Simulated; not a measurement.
**S_F (−1) in a 54-atom cell of K2TiF6 (P-3m1)**

Aim: the structure, spin and electronic states of S_F in K2TiF6 (P-3m1) with charge −1. The model is a cell of 54 host atoms with 1 F taken out and 1 S put in.

Method: plane-wave PAW DFT, PBEsol; relaxation and single points of a defect supercell at fixed charge in a uniform background.

**1. The starting structure**

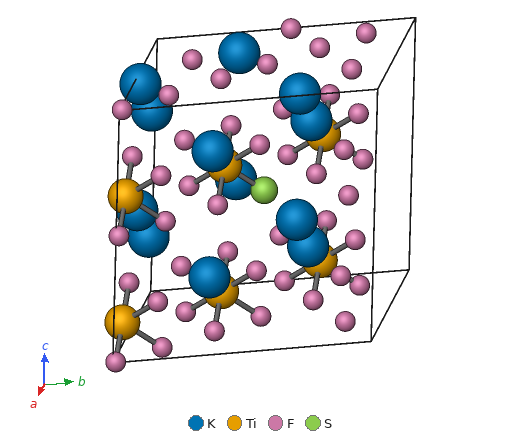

The starting structure, seen slightly off an axis (potassium blue, titanium orange, fluorine pink, sulfur green). Bonds to atoms that aren't drawn are left out. Some periodic images of atoms are drawn too.

The cell holds 54 atoms: 12 K, 6 Ti, 35 F and 1 S. Its edges and angles: a = 9.892 Å, b = 9.892 Å, c = 9.271 Å, α = 90.0°, β = 90.0°, γ = 120.0°. It derives from K2TiF6 (space group P-3m1). Nearest the centre at fractional (0.667, 0.490, 0.387): S15 at 0.00 Å, Ti36 at 1.87 Å, F48 at 2.60 Å, F50 at 2.60 Å, F17 at 2.69 Å, F12 at 2.69 Å, K6 at 2.81 Å, K1 at 2.88 Å. The cell carries charge −1.

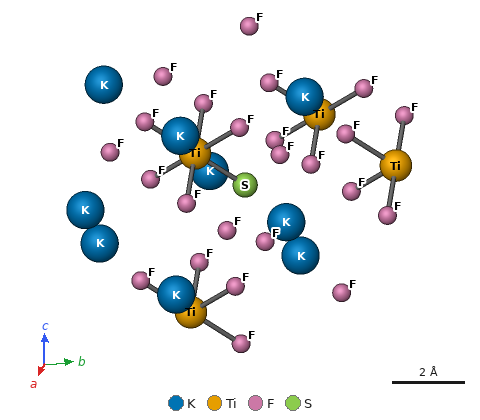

The atoms within 5 Å of the centre.

As a file:

```xyz
54
Lattice="8.5671 4.9462 0.0000 -8.5671 4.9462 0.0000 0.0000 0.0000 9.2708" Properties=species:S:1:pos:R:3 pbc="T T T"
K    -5.7114    3.2975    3.2439
K     0.0000    3.2975    3.2439
K     5.7114    3.2975    3.2439
K    -2.8557    1.6487    1.3915
K     2.8557    1.6487    1.3915
K     0.0000    6.5950    1.3915
Ti    0.0000    0.0000    0.0000
Ti   -2.8557    4.9462    0.0000
Ti    2.8557    4.9462    0.0000
F     1.3456    0.7769    3.5904
F    -1.5101    5.7231    3.5904
F     4.2013    5.7231    3.5904
F    -1.3456    0.7769    3.5904
F    -4.2013    5.7231    3.5904
S     1.5101    5.7231    3.5904
F    -2.8557    3.3924    3.5904
F     2.8557    3.3924    3.5904
F     0.0000    8.3386    3.5904
F     0.0000    1.5538    1.0450
F    -2.8557    6.5000    1.0450
F     2.8557    6.5000    1.0450
F    -4.2013    4.1693    1.0450
F     1.5101    4.1693    1.0450
F     7.2215    4.1693    1.0450
F    -7.2215    4.1693    1.0450
F    -1.5101    4.1693    1.0450
F     4.2013    4.1693    1.0450
K    -5.7114    3.2975    7.8793
K     0.0000    3.2975    7.8793
K     5.7114    3.2975    7.8793
K    -2.8557    1.6487    6.0269
K     2.8557    1.6487    6.0269
K     0.0000    6.5950    6.0269
Ti    0.0000    0.0000    4.6354
Ti   -2.8557    4.9462    4.6354
Ti    2.8557    4.9462    4.6354
F     1.3456    0.7769    8.2258
F    -1.5101    5.7231    8.2258
F     4.2013    5.7231    8.2258
F    -1.3456    0.7769    8.2258
F    -4.2013    5.7231    8.2258
F     1.5101    5.7231    8.2258
F    -2.8557    3.3924    8.2258
F     2.8557    3.3924    8.2258
F     0.0000    8.3386    8.2258
F     0.0000    1.5538    5.6804
F    -2.8557    6.5000    5.6804
F     2.8557    6.5000    5.6804
F    -4.2013    4.1693    5.6804
F     1.5101    4.1693    5.6804
F     7.2215    4.1693    5.6804
F    -7.2215    4.1693    5.6804
F    -1.5101    4.1693    5.6804
F     4.2013    4.1693    5.6804
```

Screening for the image-charge correction: ε∞ = (2.35, 2.35, 2.30), ε0 = (9.46, 9.46, 10.69), computed on the host (DFPT, PBEsol).

The cell's shortest repeat is 9.3 Å.

**2. Geometry, PBEsol**

The atoms start from small random displacements, which break the site symmetry. Forces are taken at the zone centre alone. The cell holds 1 electron more than the neutral one, with a uniform background that keeps it neutral on the whole.

The input, qm1.relax/input.yaml:

```yaml
crystal:
  lattice:
    - [8.56710112, 4.94621814, 0.0]
    - [-8.56710112, 4.94621814, 0.0]
    - [0.0, 0.0, 4.63539753]
  atoms:
    - { symbol: K, position: [0.0, 0.66666667, 0.69981209] }
    - { symbol: K, position: [0.33333333, 0.33333333, 0.69981209] }
    - { symbol: K, position: [0.66666667, 0.0, 0.69981209] }
    - { symbol: K, position: [0.0, 0.33333333, 0.30018791] }
    - { symbol: K, position: [0.33333333, 0.0, 0.30018791] }
    - { symbol: K, position: [0.66666667, 0.66666667, 0.30018791] }
    - { symbol: Ti, position: [0.0, 0.0, 0.0] }
    - { symbol: Ti, position: [0.33333333, 0.66666667, 0.0] }
    - { symbol: Ti, position: [0.66666667, 0.33333333, 0.0] }
    - { symbol: F, position: [0.15707124, 0.0, 0.77455412] }
    - { symbol: F, position: [0.49040457, 0.66666667, 0.77455412] }
    - { symbol: F, position: [0.8237379, 0.33333333, 0.77455412] }
    - { symbol: F, position: [0.0, 0.15707124, 0.77455412] }
    - { symbol: F, position: [0.33333333, 0.8237379, 0.77455412] }
    - { symbol: F, position: [0.66666667, 0.49040457, 0.77455412] }
    - { symbol: F, position: [0.1762621, 0.50959543, 0.77455412] }
    - { symbol: F, position: [0.50959543, 0.1762621, 0.77455412] }
    - { symbol: F, position: [0.84292876, 0.84292876, 0.77455412] }
    - { symbol: F, position: [0.15707124, 0.15707124, 0.22544588] }
    - { symbol: F, position: [0.49040457, 0.8237379, 0.22544588] }
    - { symbol: F, position: [0.8237379, 0.49040457, 0.22544588] }
    - { symbol: F, position: [0.1762621, 0.66666667, 0.22544588] }
    - { symbol: F, position: [0.50959543, 0.33333333, 0.22544588] }
    - { symbol: F, position: [0.84292876, 0.0, 0.22544588] }
    - { symbol: F, position: [0.0, 0.84292876, 0.22544588] }
    - { symbol: F, position: [0.33333333, 0.50959543, 0.22544588] }
    - { symbol: F, position: [0.66666667, 0.1762621, 0.22544588] }
  supercell: [1, 1, 2]
  defects: [{ substitution: { at: 14, symbol: S } }]
total_charge: -1
basis:
  ecutwfc: 420
  xc_grid: 2
hamiltonian:
  xc: pbesol
kpoints:
  mp_grid: { grid: [1, 1, 1] }
scf:
  occupations: { method: fixed }
  max_iter: 80
output:
  forces: true
  charged_corrections: { epsilon: [2.35, 2.35, 2.3], static_epsilon: [9.46, 9.46, 10.69] }
relax:
  f_tol: 0.02
  max_steps: 80
  random_displacement: { seed: 6656 }
checkpoint:
  write: "../qm1.relax.run"
  compress: false
  write_wavefunctions: true
  write_every: 100000
```

The run is started by

```console
$ dft run input.yaml --threads 4 --pin off --max-ram 6594MiB --backend cpu --events-out ev --progress --plain --runs-dir out
```

Numbers of over 12 decimals in the logs are rounded to 6 here.

What it wrote:

```text
[... repeated set-up lines and file paths are left out, and long positions are rounded to six places ...]
Engine: dft, aarch64-unknown-linux-gnu
Pseudopotentials: kind: paw
Pseudopotential: K, paw, valence charge 9, recommended cutoff 420 eV (normal), K.paw
Pseudopotential: Ti, paw, valence charge 12, recommended cutoff 420 eV (normal), Ti.paw
Pseudopotential: F, paw, valence charge 7, recommended cutoff 420 eV (normal), F.paw
Pseudopotential: S, paw, valence charge 6, recommended cutoff 420 eV (normal), S.paw
Functional definition: PBEsol
  exchange = pbesol_x
  correlation = pbesol_c
Crystal: 54 atoms, lattice volume = 785.695 Å³
Basis set: ecut = 420 eV, 15427 PW (Γ), exchange–correlation on 144×144×128 points (8 copies of the dense FFT grid, shifted against one another)
Bands: 270, of which v1, the nominal top of the filled ones, is band 216 counted from 1 (215 counted from 0)
Symmetry: 1 space group operations
k-points: 1
Non-local potential: K, projectors of the file, l = 0: 3, l = 1: 2, l = 2: 2
Non-local potential: Ti, projectors of the file, l = 0: 3, l = 1: 2, l = 2: 3, l = 3: 1
Non-local potential: F, projectors of the file, l = 0: 2, l = 1: 2, l = 2: 1
Non-local potential: S, projectors of the file, l = 0: 2, l = 1: 2, l = 2: 2
PAW form: soft (Blöchl's): semilocal exchange-correlation on the pseudo side does not see the compensation charge
PAW frozen core: K, regenerated for the run's functional, and the local potential with it (the file was generated under x = pbe(κ = 0.804, μ = 0.219515), c = pbe(β = 0.066725))
PAW frozen core: Ti, regenerated for the run's functional, and the local potential with it (the file was generated under x = pbe(κ = 0.804, μ = 0.219515), c = pbe(β = 0.066725))
PAW frozen core: F, regenerated for the run's functional, and the local potential with it (the file was generated under x = pbe(κ = 0.804, μ = 0.219515), c = pbe(β = 0.066725))
PAW frozen core: S, regenerated for the run's functional, and the local potential with it (the file was generated under x = pbe(κ = 0.804, μ = 0.219515), c = pbe(β = 0.066725))
PAW one-centre angular grid: K, 110 points (default); XC on 64 Gauss nodes
PAW one-centre angular grid: Ti, 590 points (default); XC on 64 Gauss nodes
PAW one-centre angular grid: F, 110 points (default); XC on 64 Gauss nodes
PAW one-centre angular grid: S, 110 points (default); XC on 64 Gauss nodes
Initial density: superposition of atomic densities (neutral atoms scaled as one to the charged cell's electrons: chi_scale 0, normalization atom), corrected by the library's trained network
Initial wavefunctions: pseudopotential atomic-orbital guess
Functional: x = pbesol(κ = 0.804, μ = 0.123457), c = pbesol(β = 0.046)
SCF iter   1: F=—  HF=-62001.211027 eV  |F-HF|=—  |Δ(HF+E_count)|=         —  Δρ=1.85e-2  dr2=2.15e0  ethr=1.77e-3  ⟨swp⟩=4.0  Hψ=881  notcnv=0  defer=48
preconditioner: auto → Resta (q_TF=auto, 2.469 Å⁻¹)  ε∞=3.9  [insulator: Δε(μ)=2.534 eV  Ē_g=14.636 eV  n_scr=198 (ndim 8)  ℏωp=25.1 eV  f_vac=0.079  ε∞_Penn≈3.9]
SCF iter   2: F=—  HF=-62000.619004 eV  |F-HF|=—  |Δ(HF+E_count)|=   5.92e-1  Δρ=5.40e-3  dr2=3.80e-1  ethr=4.98e-4  ⟨swp⟩=2.0  Hψ=403  notcnv=0  defer=48
SCF iter   3: F=—  HF=-62000.541895 eV  |F-HF|=—  |Δ(HF+E_count)|=   7.71e-2  Δρ=2.39e-3  dr2=1.11e-1  ethr=8.79e-5  ⟨swp⟩=3.0  Hψ=505  notcnv=0  defer=52
SCF iter   4: F=—  HF=-62000.512909 eV  |F-HF|=—  |Δ(HF+E_count)|=   2.90e-2  Δρ=1.18e-3  dr2=3.22e-2  ethr=2.56e-5  ⟨swp⟩=2.0  Hψ=334  notcnv=0  defer=51
SCF iter   5: F=—  HF=-62000.502059 eV  |F-HF|=—  |Δ(HF+E_count)|=   1.09e-2  Δρ=6.50e-4  dr2=5.30e-3  ethr=7.45e-6  ⟨swp⟩=2.0  Hψ=439  notcnv=0  defer=52
SCF iter   6: F=—  HF=-62000.501117 eV  |F-HF|=—  |Δ(HF+E_count)|=   9.41e-4  Δρ=2.82e-4  dr2=8.25e-4  ethr=1.23e-6  ⟨swp⟩=2.0  Hψ=375  notcnv=0  defer=52
SCF iter   7: F=—  HF=-62000.501071 eV  |F-HF|=—  |Δ(HF+E_count)|=   4.68e-5  Δρ=1.67e-4  dr2=2.22e-4  ethr=1.91e-7  ⟨swp⟩=2.0  Hψ=436  notcnv=0  defer=49
SCF iter   8: F=—  HF=-62000.501049 eV  |F-HF|=—  |Δ(HF+E_count)|=   2.19e-5  Δρ=5.59e-5  dr2=2.67e-5  ethr=5.13e-8  ⟨swp⟩=2.0  Hψ=420  notcnv=0  defer=52
SCF iter   9: F=-62000.501053 eV  HF=-62000.501055 eV  |F-HF|=1.71e-6  |Δ(HF+E_count)|=   6.19e-6  Δρ=2.19e-5  dr2=4.43e-6  ethr=2.31e-9  ⟨swp⟩=4.0  Hψ=810  notcnv=0
SCF 1 converged in 9 iterations: F = -62000.501053 eV  dr2 = 4.43e-6
  greatest PAW one-centre occupation: 0.999 electrons in one spin orbital (limit 2), on the Ti atom at site 34 (counted from 0), in its partial waves of l = 0
relax step   1: F+E_penalty+E_count = -62000.50105311 eV  Δ(F+E_penalty+E_count) = +0.000e0 eV  max|allowed force component| = 9.504e0 eV/Å  Δτ_max = 0.0000 Å  (9 SCF iters, dr2 threshold 1.00e-5 eV, accepted)
[... the SCF cycles and remarks between the steps are left out from here to the last step ...]
relax step   2: F+E_penalty+E_count = -62003.24679827 eV  Δ(F+E_penalty+E_count) = -2.746e0 eV  max|allowed force component| = 1.778e0 eV/Å  Δτ_max = 0.1927 Å  (7 SCF iters, dr2 threshold 1.00e-4 eV, accepted)
relax step   3: F+E_penalty+E_count = -62004.08669346 eV  Δ(F+E_penalty+E_count) = -8.399e-1 eV  max|allowed force component| = 6.860e-1 eV/Å  Δτ_max = 0.1955 Å  (8 SCF iters, dr2 threshold 1.00e-4 eV, accepted)
relax step   4: F+E_penalty+E_count = -62004.30521977 eV  Δ(F+E_penalty+E_count) = -2.185e-1 eV  max|allowed force component| = 2.461e-1 eV/Å  Δτ_max = 0.1176 Å  (8 SCF iters, dr2 threshold 2.94e-5 eV, accepted)
relax step   5: F+E_penalty+E_count = -62004.36331158 eV  Δ(F+E_penalty+E_count) = -5.809e-2 eV  max|allowed force component| = 2.640e-1 eV/Å  Δτ_max = 0.2000 Å  (9 SCF iters, dr2 threshold 7.80e-6 eV, accepted)
relax step   6: F+E_penalty+E_count = -62004.38161265 eV  Δ(F+E_penalty+E_count) = -1.830e-2 eV  max|allowed force component| = 4.355e-2 eV/Å  Δτ_max = 0.0942 Å  (8 SCF iters, dr2 threshold 8.97e-6 eV, accepted)
SCF iter   1: F=—  HF=-62004.397968 eV  |F-HF|=—  |Δ(HF+E_count)|=         —  Δρ=2.05e-3  dr2=4.11e-2  ethr=1.10e-4  ⟨swp⟩=4.0  Hψ=469  notcnv=0  defer=48
SCF iter   2: F=—  HF=-62004.386998 eV  |F-HF|=—  |Δ(HF+E_count)|=   1.10e-2  Δρ=9.29e-4  dr2=8.17e-3  ethr=9.51e-6  ⟨swp⟩=2.0  Hψ=324  notcnv=0  defer=48
SCF iter   3: F=—  HF=-62004.385045 eV  |F-HF|=—  |Δ(HF+E_count)|=   1.95e-3  Δρ=5.97e-4  dr2=4.37e-3  ethr=1.89e-6  ⟨swp⟩=2.0  Hψ=442  notcnv=0  defer=46
SCF iter   4: F=—  HF=-62004.384363 eV  |F-HF|=—  |Δ(HF+E_count)|=   6.83e-4  Δρ=2.14e-4  dr2=4.92e-4  ethr=1.01e-6  ⟨swp⟩=2.0  Hψ=442  notcnv=0  defer=40
SCF iter   5: F=—  HF=-62004.384303 eV  |F-HF|=—  |Δ(HF+E_count)|=   5.94e-5  Δρ=1.17e-4  dr2=1.22e-4  ethr=1.14e-7  ⟨swp⟩=2.0  Hψ=442  notcnv=0  defer=39
SCF iter   6: F=—  HF=-62004.384292 eV  |F-HF|=—  |Δ(HF+E_count)|=   1.12e-5  Δρ=3.49e-5  dr2=1.04e-5  ethr=2.83e-8  ⟨swp⟩=2.0  Hψ=399  notcnv=0  defer=39
SCF iter   7: F=—  HF=-62004.384780 eV  |F-HF|=—  |Δ(HF+E_count)|=   4.88e-4  Δρ=2.73e-5  dr2=5.08e-6  ethr=2.40e-9  ⟨swp⟩=2.0  Hψ=416  notcnv=0  defer=39
SCF iter   8: F=—  HF=-62004.384779 eV  |F-HF|=—  |Δ(HF+E_count)|=   5.25e-7  Δρ=7.07e-6  dr2=3.89e-7  ethr=1.18e-9  ⟨swp⟩=2.0  Hψ=399  notcnv=0  defer=39
SCF iter   9: F=-62004.384779 eV  HF=-62004.384779 eV  |F-HF|=4.04e-8  |Δ(HF+E_count)|=   1.25e-7  Δρ=3.58e-6  dr2=9.08e-8  ethr=2.31e-11  ⟨swp⟩=4.0  Hψ=808  notcnv=0
SCF 7 converged in 9 iterations: F = -62004.384779 eV  dr2 = 9.08e-8
relax step   7: F+E_penalty+E_count = -62004.38477919 eV  Δ(F+E_penalty+E_count) = -3.167e-3 eV  max|allowed force component| = 1.410e-2 eV/Å  Δτ_max = 0.0232 Å  (9 SCF iters, accepted)
NSCF: frozen V_eff on 1 k-points
the band table was solved once a step of the walk had ended and its energy, with any forces and stress, was formed, with the checks that follow a solve (1125 applications of the Hamiltonian). They found nothing against the state; [...]
SCF converged after 9 iterations
Free energy (F): -62004.384779 eV
Harris-Foulkes:  -62004.384779 eV  (|F-HF|=4.04e-8)
Internal energy: -62004.384779 eV  (E = F + TS)
E sigma→0 (E₀):  -62004.384779 eV
Fermi energy:    4.896521 eV
--- Per-component energies (eV) ---
  E_band       = -3908.378833
  E_kinetic    = 12017.041903
  E_local      = -35965.276992  (includes V_loc(G=0)·N_el)
  E_nonlocal   = 2790.549056
  E_hartree    = 13628.161683
  E_xc         = -5050.627248
  E_vxc        = -6356.246582  (∫ρ·V_xc dr)
  E_paw        = -22617.708028  (= ΣΔE_a)
  E_vpaw       = -3650.830509  (= ΣTr[D̂ρ^β])
  E_aug_tail   = 0.071109  (compensation charges beyond the density's cutoff)
  E_ewald      = -26810.274633
  E_core_change = 3.678369  (= ΣΔE_core)
  E_smearing   = -0.000000  (= −TS)
  E_closure    = 0.000000  (closes the sum)
  E_deformation_potential = -13.391917  (in the stress; not in F)
  Σ components = -62004.384779   (vs F -62004.384779, Δ=0.00e0)
--- Forces (eV/Å), atoms counted from 1 ---
  atom   1  K     -0.00101651    -0.00695290    -0.00157425
  atom   2  K      0.00584575     0.00481132    -0.00062517
  [... 3 atoms left out ...]
  atom   6  K      0.00463434    -0.00241278     0.00208062
  [... 5 atoms left out ...]
  atom  12  F      0.01256986     0.00737357     0.00112755
  [... 2 atoms left out ...]
  atom  15  S      0.01374916    -0.00678238     0.00020300
  [... 1 atom left out ...]
  atom  17  F     -0.00084230    -0.01324527    -0.00001498
  [... 3 atoms left out ...]
  atom  21  F      0.00074446     0.00325210    -0.00411324
  [... 14 atoms left out ...]
  atom  36  Ti    -0.01383452     0.00720669    -0.00243089
  [... 11 atoms left out ...]
  atom  48  F      0.00058936     0.00501831     0.00724594
  [... 1 atom left out ...]
  atom  50  F     -0.00630577    -0.00370852     0.01080699
  [... 4 atoms left out ...]
  max |Σ_I F_I| component: 1.32e-5 eV/Å
--- Charged-cell corrections in eV (Makov–Payne, q = -1.000 e, ε = [9.460, 9.460, 10.690]) ---
  F (periodic)     = -62004.384779  (uncorrected; the corrections below are reported, never added to it)
  E_corr1          = +0.226330  (monopole, q²α_M/2ε̄L, of the cell on which ε is isotropic)
  F Makov-Payne    = -62004.158449  (F + E_corr1; no measured alignment; for a localised charge, not one spread in a band: unchecked)
  no potential alignment in this run, which stands beside a crystal: run the host's input off dft write-host-input, and read the two finished runs by dft place-levels (neither reads a slab, a wire or a sheet, whose cell leaves a vacuum)
--- Band table (eV) ---
  k-point 0: bands = ["-53.3442", "-53.3435", "-53.1445", "-53.1396", [... 262 left out ...] "13.1023", "13.1597", "13.2761", "13.2875"]
--- Relaxed structure (7 steps of the walk, 7 accepted, 0 SCFs on fresh bases) ---
  F+E_penalty+E_count = -62004.38477919 eV   max|allowed force component| = 1.410e-2 eV/Å
  atoms:
    - { symbol: K, position: [0.009036, 0.669555, 0.347040] }
    - { symbol: K, position: [0.324329, 0.327353, 0.346860] }
    [... 3 atoms left out ...]
    - { symbol: K, position: [0.666872, 0.689892, 0.125406] }
    [... 5 atoms left out ...]
    - { symbol: F, position: [0.828663, 0.327310, 0.402117] }
    [... 2 atoms left out ...]
    - { symbol: S, position: [0.666594, 0.521383, 0.384579] }
    [... 1 atom left out ...]
    - { symbol: F, position: [0.505432, 0.165225, 0.402216] }
    [... 3 atoms left out ...]
    - { symbol: F, position: [0.832261, 0.489624, 0.108664] }
    [... 14 atoms left out ...]
    - { symbol: Ti, position: [0.666898, 0.335562, 0.510777] }
    [... 11 atoms left out ...]
    - { symbol: F, position: [0.826299, 0.473020, 0.640129] }
    [... 1 atom left out ...]
    - { symbol: F, position: [0.507383, 0.313193, 0.640128] }
    [... 4 atoms left out ...]
```

The job ended after 32 s (4 threads of Arm Neoverse V2, shared host; peak memory 1 GiB; 2 min of CPU time).

Step by step:

```
step  energy less that of the first step (eV)  largest force component (eV/Å)
   1                                   0.0000                          9.5038
   2                                  -2.7457                          1.7782
   3                                  -3.5856                          0.6860
   4                                  -3.8042                          0.2461
   5                                  -3.8623                          0.2640
   6                                  -3.8806                          0.0436
   7                                  -3.8837                          0.0141
```

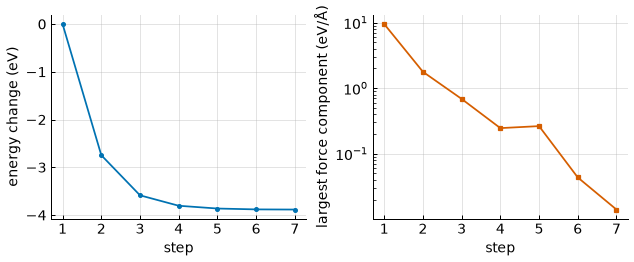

Energy and largest force along the relaxation.

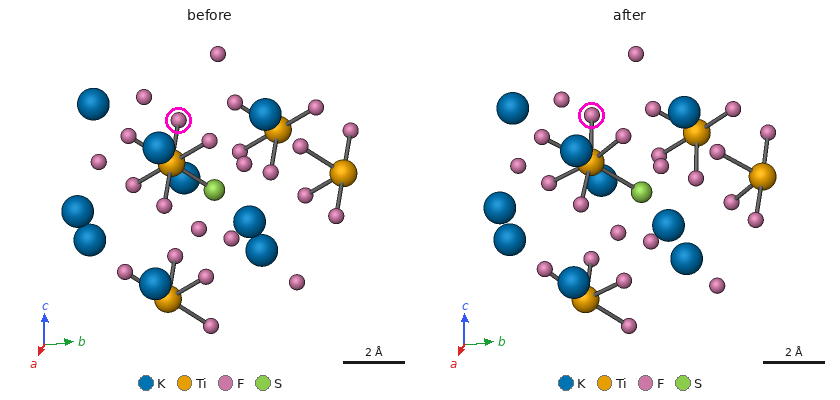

Before and after: the atoms that start within 5 Å of the centre. F50, which moves most, is ringed if it is among them.

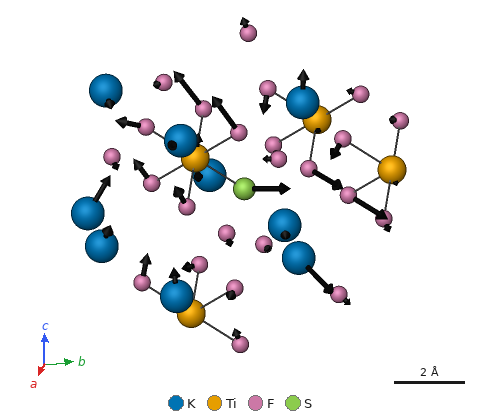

Displacements in the relaxation from the typed sites near the centre, exaggerated, the mean shift taken out; the longest in the cell stands for 0.32 Å.

The atoms that moved most (Å, from the sites as typed, ahead of the random displacement, the mean shift of all atoms taken out):

| atom | dx | dy | dz | length |
| --- | --- | --- | --- | --- |
| F50 | 0.161 | -0.117 | 0.256 | 0.325 |
| F48 | 0.179 | -0.080 | 0.256 | 0.322 |
| K6 | -0.189 | 0.109 | -0.227 | 0.315 |
| F11 | -0.242 | 0.088 | -0.162 | 0.304 |
| F18 | -0.191 | 0.165 | -0.162 | 0.300 |
| S15 | -0.258 | 0.146 | -0.023 | 0.298 |
| K3 | -0.099 | 0.060 | 0.189 | 0.221 |
| F54 | 0.171 | -0.095 | 0.055 | 0.204 |

The largest force component ends at 0.0141 eV/Å, within the tolerance of 0.02 eV/Å. The energy fell by 3.88 eV, counted from the randomly displaced start.

Neighbours of S15 at the end:

| atom | distance (Å) |
| --- | --- |
| Ti36 | 2.180 |
| K6 | 2.924 |
| K2 | 2.962 |
| K1 | 2.963 |
| K33 | 2.984 |
| F18 | 3.007 |
| F11 | 3.007 |
| F50 | 3.015 |
| F48 | 3.016 |
| F12 | 3.060 |
| F17 | 3.060 |

[end of part 1 of 2]

[Logs are printed without paths, hosts, clocks, repeated set-up lines and the standing remarks that a program may print on its own settings, such as how far it seeks lower states.]

[Hosts, paths, dates, database ids (printed as entryN), source tags and the programs' standing remarks are cut or masked in the printed files.]

[A defect's name tells the site on which it was built; relaxed atoms can leave that site.]

[For some hosts the program warned that the k-mesh of the response run may be too coarse for force constants and the static dielectric constant; such warnings are not shown here.]
